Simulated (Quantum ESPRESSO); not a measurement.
# BN (F-43m): phonons by level of theory, part 2 of 4

Wanted: the same phonon run on BN (F-43m) at several levels.

Quantum ESPRESSO 7.5; DFT LDA, scalar-relativistic, plane waves, PseudoDojo norm-conserving pseudopotentials.

So far. Step 2 (A probe with smearing): A gap of 4.4 eV opens on this mesh, so the crystal is taken as an insulator; the start stands at -14 GPa. Step 4 (Ground state): The cell stands at 0.026 GPa, close enough for phonons.

## (5) Linear response at Γ

At q = 0 one unit cell holds all displacements; symmetry groups them into irreducible representations that are solved one by one. The response to a field gives ε∞ and the Born charges, which polar modes need.

File ph.in:

```
phonons
&inputph
   prefix = 'x'
   outdir = './tmp'
   fildyn = 'g.dyn'
   tr2_ph = 1.0d-18
   epsil = .true.
/
0.000000000000 0.000000000000 0.000000000000
```

Started as:

```bash
$ OMP_NUM_THREADS=1 mpirun -n 4 ph.x -nk 4 -in ph.in > ph.out
```

The log of the run:

```text
[banners, grids, parts of the stress and lines that vanish by symmetry left out]
[banner, memory and clock lines left out]
Program PHONON v.7.5

     ./tmp/x.save/

     IMPORTANT: XC functional enforced from input :
     Exchange-correlation= PW
                           (   1   4   0   0   0   0   0)
     Any further DFT definition will be discarded
     Please, verify this is what you really want

     G-vector sticks info

     Reading collected, re-writing distributed wavefunctions in ./tmp/

     Number and degeneracy of irreps per q-point
       N         xq(1)         xq(2)         xq(3)   N irreps
       1   0.000000000   0.000000000   0.000000000       2
        3   3

     Calculation of q =    0.0000000   0.0000000   0.0000000

     phonons

     bravais-lattice index     =            0
     lattice parameter (alat)  =       4.7855  a.u.
     unit-cell volume          =      77.4942 (a.u.)^3
     number of atoms/cell      =            2
     number of atomic types    =            2
     kinetic-energy cut-off    =      84.0000  Ry
     charge density cut-off    =     336.0000  Ry
     convergence threshold     =      1.0E-18
     beta                      =       0.7000
     number of iterations used =            4
     Exchange-correlation= PW
                           (   1   4   0   0   0   0   0)

     celldm(1)=    4.78551  celldm(2)=    0.00000  celldm(3)=    0.00000
     celldm(4)=    0.00000  celldm(5)=    0.00000  celldm(6)=    0.00000

     crystal axes: (cart. coord. in units of alat)
               a(1) = (  0.0000  0.7071  0.7071 )
               a(2) = (  0.7071  0.0000  0.7071 )
               a(3) = (  0.7071  0.7071  0.0000 )

     reciprocal axes: (cart. coord. in units 2 pi/alat)
               b(1) = ( -0.7071  0.7071  0.7071 )
               b(2) = (  0.7071 -0.7071  0.7071 )
               b(3) = (  0.7071  0.7071 -0.7071 )

     Atoms inside the unit cell:

     Cartesian axes

     site n.  atom      mass           positions (alat units)
        1  B      10.8100   tau(    1) = (    0.00000    0.00000    0.00000  )
        2  N      14.0070   tau(    2) = (    1.06066    1.06066    1.06066  )

     Computing dynamical matrix for
                    q = (   0.0000000   0.0000000   0.0000000 )

     25 Sym.Ops. (with q -> -q+G )

     G cutoff =  194.9107  (   7991 G-vectors)     FFT grid: ( 27, 27, 27)
     number of k points=    47
                       cart. coord. in units 2pi/alat
        k(    1) = (   0.0000000   0.0000000   0.0000000), wk =   0.0020000
        k(    2) = (   0.0707107   0.0707107  -0.0707107), wk =   0.0160000
        k(    3) = (   0.1414214   0.1414214  -0.1414214), wk =   0.0160000
        [... further k-points left out ...]

     PseudoPot. # 1 for B  read from file:
     ./pseudo/B.upf
     Pseudo is Norm-conserving + core correction, Zval =  3.0
     Using radial grid of 1498 points,  4 beta functions with:
                l(1) =   0
                l(2) =   0
                l(3) =   1
                l(4) =   1

     PseudoPot. # 2 for N  read from file:
     ./pseudo/N.upf
     Pseudo is Norm-conserving + core correction, Zval =  5.0
     Using radial grid of 1058 points,  4 beta functions with:
                l(1) =   0
                l(2) =   0
                l(3) =   1
                l(4) =   1

     Mode symmetry, T_d (-43m)  point group:

     Electric field:
     Dielectric constant
     Born effective charges as d Force / d E

     Atomic displacements:
     There are    2 irreducible representations

     Representation     1      3 modes -  To be done

     Representation     2      3 modes -  To be done

     Alpha used in Ewald sum =   2.8000

     Electric Fields Calculation

      iter #   1   av.it.:   6.6
      thresh= 1.000E-02 alpha_mix =  0.700 |ddv_scf|^2 =  4.982E-08

      iter #   2   av.it.:  10.7
      thresh= 2.232E-05 alpha_mix =  0.700 |ddv_scf|^2 =  4.937E-10

      iter #   3   av.it.:  11.0
      thresh= 2.222E-06 alpha_mix =  0.700 |ddv_scf|^2 =  2.579E-11

      iter #   4   av.it.:  11.1
      thresh= 5.079E-07 alpha_mix =  0.700 |ddv_scf|^2 =  9.148E-14

      iter #   5   av.it.:  10.3
      thresh= 3.025E-08 alpha_mix =  0.700 |ddv_scf|^2 =  1.932E-16

      iter #   6   av.it.:  10.8
      thresh= 1.390E-09 alpha_mix =  0.700 |ddv_scf|^2 =  1.857E-18

      iter #   7   av.it.:  10.9
      thresh= 1.363E-10 alpha_mix =  0.700 |ddv_scf|^2 =  6.859E-21

     End of electric fields calculation

          Dielectric constant in cartesian axis

          (       4.508443404      -0.000000000      -0.000000000 )
          (      -0.000000000       4.508443404       0.000000000 )
          (      -0.000000000       0.000000000       4.508443404 )

          Effective charges (d Force / dE) in cartesian axis without acoustic sum rule applied (asr)

           atom    1  B     Mean Z*:        1.87823
      Ex  (        1.87823        0.00000        0.00000 )
      Ey  (        0.00000        1.87823       -0.00000 )
      Ez  (        0.00000        0.00000        1.87823 )
           atom    2  N     Mean Z*:       -1.87878
      Ex  (       -1.87878        0.00000        0.00000 )
      Ey  (       -0.00000       -1.87878        0.00000 )
      Ez  (        0.00000        0.00000       -1.87878 )

          Effective charges Sum: Mean:       -0.00055
             -0.00055       -0.00000        0.00000
              0.00000       -0.00055        0.00000
              0.00000        0.00000       -0.00055

          Effective charges (d Force / dE) in cartesian axis with asr applied:
           atom    1  B     Mean Z*:        1.87851
      E*x (        1.87851       -0.00000       -0.00000 )
      E*y (        0.00000        1.87851       -0.00000 )
      E*z (       -0.00000       -0.00000        1.87851 )
           atom    2  N     Mean Z*:       -1.87851
      E*x (       -1.87851        0.00000        0.00000 )
      E*y (       -0.00000       -1.87851        0.00000 )
      E*z (        0.00000        0.00000       -1.87851 )

     Representation #   1 modes #   1   2   3

     Self-consistent Calculation

      iter #   1   av.it.:   7.7
      thresh= 1.000E-02 alpha_mix =  0.700 |ddv_scf|^2 =  1.182E-06

      iter #   2   av.it.:  11.1
      thresh= 1.087E-04 alpha_mix =  0.700 |ddv_scf|^2 =  3.551E-09

      iter #   3   av.it.:  11.1
      thresh= 5.959E-06 alpha_mix =  0.700 |ddv_scf|^2 =  2.483E-10

      iter #   4   av.it.:  11.1
      thresh= 1.576E-06 alpha_mix =  0.700 |ddv_scf|^2 =  1.327E-12

      iter #   5   av.it.:  10.9
      thresh= 1.152E-07 alpha_mix =  0.700 |ddv_scf|^2 =  1.450E-14

      iter #   6   av.it.:  11.1
      thresh= 1.204E-08 alpha_mix =  0.700 |ddv_scf|^2 =  2.397E-17

      iter #   7   av.it.:  10.8
      thresh= 4.896E-10 alpha_mix =  0.700 |ddv_scf|^2 =  1.288E-18

      iter #   8   av.it.:  11.0
      thresh= 1.135E-10 alpha_mix =  0.700 |ddv_scf|^2 =  2.356E-21

     End of self-consistent calculation

     Convergence has been achieved

     Representation #   2 modes #   4   5   6

     Self-consistent Calculation

      iter #   1   av.it.:   6.3
      thresh= 1.000E-02 alpha_mix =  0.700 |ddv_scf|^2 =  3.619E-08

      iter #   2   av.it.:  10.8
      thresh= 1.902E-05 alpha_mix =  0.700 |ddv_scf|^2 =  8.054E-10

      iter #   3   av.it.:  10.8
      thresh= 2.838E-06 alpha_mix =  0.700 |ddv_scf|^2 =  1.551E-11

      iter #   4   av.it.:  10.7
      thresh= 3.938E-07 alpha_mix =  0.700 |ddv_scf|^2 =  3.215E-13

      iter #   5   av.it.:  10.7
      thresh= 5.670E-08 alpha_mix =  0.700 |ddv_scf|^2 =  8.564E-16

      iter #   6   av.it.:  11.3
      thresh= 2.926E-09 alpha_mix =  0.700 |ddv_scf|^2 =  1.528E-18

      iter #   7   av.it.:  10.4
      thresh= 1.236E-10 alpha_mix =  0.700 |ddv_scf|^2 =  1.140E-19

     End of self-consistent calculation

     Convergence has been achieved

     Number of q in the star =    1
     List of q in the star:
          1   0.000000000   0.000000000   0.000000000

          Dielectric constant in cartesian axis

          (       4.508443404      -0.000000000      -0.000000000 )
          (      -0.000000000       4.508443404       0.000000000 )
          (      -0.000000000       0.000000000       4.508443404 )

          Effective charges (d Force / dE) in cartesian axis without acoustic sum rule applied (asr)

           atom    1  B     Mean Z*:        1.87823
      Ex  (        1.87823        0.00000        0.00000 )
      Ey  (        0.00000        1.87823       -0.00000 )
      Ez  (        0.00000        0.00000        1.87823 )
           atom    2  N     Mean Z*:       -1.87878
      Ex  (       -1.87878        0.00000        0.00000 )
      Ey  (       -0.00000       -1.87878        0.00000 )
      Ez  (        0.00000        0.00000       -1.87878 )

          Effective charges Sum: Mean:       -0.00055
             -0.00055       -0.00000        0.00000
              0.00000       -0.00055        0.00000
              0.00000        0.00000       -0.00055

          Effective charges (d Force / dE) in cartesian axis with asr applied:
           atom    1  B     Mean Z*:        1.87851
      E*x (        1.87851       -0.00000       -0.00000 )
      E*y (        0.00000        1.87851       -0.00000 )
      E*z (       -0.00000       -0.00000        1.87851 )
           atom    2  N     Mean Z*:       -1.87851
      E*x (       -1.87851        0.00000        0.00000 )
      E*y (       -0.00000       -1.87851        0.00000 )
      E*z (        0.00000        0.00000       -1.87851 )

     Diagonalizing the dynamical matrix

     q = (    0.000000000   0.000000000   0.000000000 )

 **************************************************************************
     freq (    1) =       0.045292 [THz] =       1.510786 [cm-1]
     freq (    2) =       0.045292 [THz] =       1.510786 [cm-1]
     freq (    3) =       0.045292 [THz] =       1.510786 [cm-1]
     freq (    4) =      32.037992 [THz] =    1068.672380 [cm-1]
     freq (    5) =      32.037992 [THz] =    1068.672380 [cm-1]
     freq (    6) =      32.037992 [THz] =    1068.672380 [cm-1]
 **************************************************************************

     Mode symmetry, T_d (-43m)  point group:

     freq (   1-   3) =          1.5  [cm-1]   --> T_2  G_15 P_4   I+R
     freq (   4-   6) =       1068.7  [cm-1]   --> T_2  G_15 P_4   I+R
```

Wall time 27 s (4 MPI ranks of Intel Xeon Platinum 8488C (Sapphire Rapids), shared host).

This step gave:

```yaml
miss_of_the_charge_sum_rule: 5.50e-4 e
largest_acoustic_frequency_at_the_zone_centre_before_the_sum_rule: 1.51 cm⁻¹
highest_optical_zone_centre_mode_no_lo_to_term: 1069 cm⁻¹
lowest_optical_zone_centre_mode: 1069 cm⁻¹
mean_high_frequency_dielectric_constant: 4.508
largest_born_charge_in_size_third_of_the_trace: 1.879 e
```

Born charge (rows field, columns displacement), before the sum rule (e), principal values of the symmetric part by kind of site:

```
atom  atoms with these values    low  middle   high   mean
  B1                        1   1.88    1.88   1.88   1.88
  N2                        1  -1.88   -1.88  -1.88  -1.88
```

In full for N2:

```
-1.88  0.00  0.00
 0.00 -1.88  0.00
 0.00  0.00 -1.88
```

High-frequency dielectric tensor:

```
4.51 0.00 0.00
0.00 4.51 0.00
0.00 0.00 4.51
```

The acoustic modes at Γ come out as far as 1.5 cm⁻¹ from zero, where they should vanish, a small numerical error; the Born charges miss their sum rule by 5.5e-4 e, which is good.

## (6) Modes with the sum rule

A rigid shift of the crystal must cost nothing, but grids and finite bases break this; the acoustic sum rule is imposed before the matrix is diagonalised again. With Born charges the intensities follow, and the static dielectric tensor.

File dynmat.in:

```
&input
   fildyn = 'g.dyn'
   asr = 'simple'
   fileig = 'dynmat.eig'
   lperm = .true.
/
```

Started as:

```bash
$ dynmat.x -in dynmat.in > dynmat.out
```

The log of the run:

```text
[banner, memory and clock lines left out]
Program DYNMAT v.7.5

     Reading Dynamical Matrix from file g.dyn
     ...Force constants read
     ...epsilon and Z* read
     A direction for q was not specified:TO-LO splitting will be absent

     Polarizability (A^3 units)
     multiply by 0.460940 for Clausius-Mossotti correction
         3.206102   -0.000000   -0.000000
        -0.000000    3.206102    0.000000
        -0.000000    0.000000    3.206102

     IR activities are in (D/A)^2/amu units

# mode   [cm-1]    [THz]      IR
    1      0.00    0.0000    0.0000
    2      0.00    0.0000    0.0000
    3      0.00    0.0000    0.0000
    4   1068.67   32.0380   13.3436
    5   1068.67   32.0380   13.3436
    6   1068.67   32.0380   13.3436

Electronic dielectric permittivity tensor (relative, adimensional)
         4.508443   -0.000000   -0.000000
        -0.000000    4.508443    0.000000
        -0.000000    0.000000    4.508443

 ... with zone-center polar mode contributions
         6.678467    0.000000    0.000000
         0.000000    6.678467    0.000000
         0.000000    0.000000    6.678467
```

Run time: 0.83 s. Hardware: 1 thread.

Read from the output:

```yaml
mean_static_dielectric_constant: 6.678
```

Unit eigenvectors of the mass-weighted matrix after the sum rule; no LO-TO term. The modes at Γ (shares of kinetic energy by element, %):

```
mode  frequency (cm⁻¹)  symmetry  B %  N %
   1               0.0  acoustic   44   56
   2               0.0  acoustic   44   56
   3               0.0  acoustic   44   56
   4            1068.7        T2   56   44
   5            1068.7        T2   56   44
   6            1068.7        T2   56   44
```

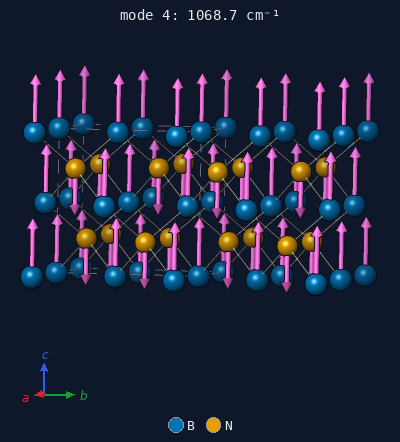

Displacement patterns of mode 4 at Γ; arrows are exaggerated. Bonds to atoms that aren't drawn are left out. 2×2×1 conventional cells are drawn. Some periodic images of atoms are drawn too.

Degenerate modes summed, no LO-TO term. Lines of the infrared spectrum (strongest = 100):

```
position (cm⁻¹)  lines merged  label  IR intensity, relative
           1069             3     T2                     100
```

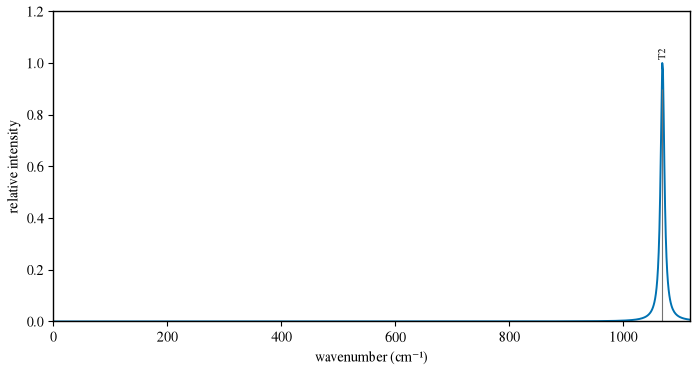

The infrared spectrum, broadened with Lorentzians of width 8 cm⁻¹; bars mark the lines.

Static dielectric tensor (ions relaxed, fixed cell):

```
6.68 0.00 0.00
0.00 6.68 0.00
0.00 0.00 6.68
```

The rule moves no optical mode by more than 0.1 cm⁻¹.

## (7) Modes along a direction of q (1 0 0)

A longitudinal polar mode sets up a macroscopic field that stiffens it; the term hangs on the direction from which q goes to zero.

File dynmat.in:

```
&input
   fildyn = 'g.dyn'
   asr = 'simple'
   fileig = 'dynmat.eig'
   q(1) = 1.0
   q(2) = 0.0
   q(3) = 0.0
/
```

Started as:

```bash
$ dynmat.x -in dynmat.in > dynmat.out
```

The log of the run:

```text
[banner, memory and clock lines left out]
Program DYNMAT v.7.5

     Reading Dynamical Matrix from file g.dyn
     ...Force constants read
     ...epsilon and Z* read

     Polarizability (A^3 units)
     multiply by 0.460940 for Clausius-Mossotti correction
         3.206102   -0.000000   -0.000000
        -0.000000    3.206102    0.000000
        -0.000000    0.000000    3.206102

     IR activities are in (D/A)^2/amu units

# mode   [cm-1]    [THz]      IR
    1      0.00    0.0000    0.0000
    2      0.00    0.0000    0.0000
    3      0.00    0.0000    0.0000
    4   1068.67   32.0380   13.3436
    5   1068.67   32.0380   13.3436
    6   1300.68   38.9933   13.3436
```

The job ended after 0.79 s (1 thread).

Read from the output:

| Quantity | Value |
| --- | --- |
| highest mode moved by the LO-TO term | 1301 cm⁻¹ |

Zone-centre frequencies as printed; negative means imaginary. Modes:

```
mode  frequency (cm⁻¹)
   1                 0
   2                 0
   3                 0
   4              1069
   5              1069
   6              1301
```

The field moves one mode, from 1069 to 1301 cm⁻¹; the others stay.

(Part 2 of 4 ends here.)

[Host names and launcher messages were left out of these logs when they were recorded.]

[Logs are printed without paths, hosts, clocks, repeated set-up lines and the standing remarks that a program may print on its own settings, such as how far it seeks lower states.]

[Hosts, paths, dates, database ids (printed as entryN), source tags and the programs' standing remarks are cut or masked in the printed files.]
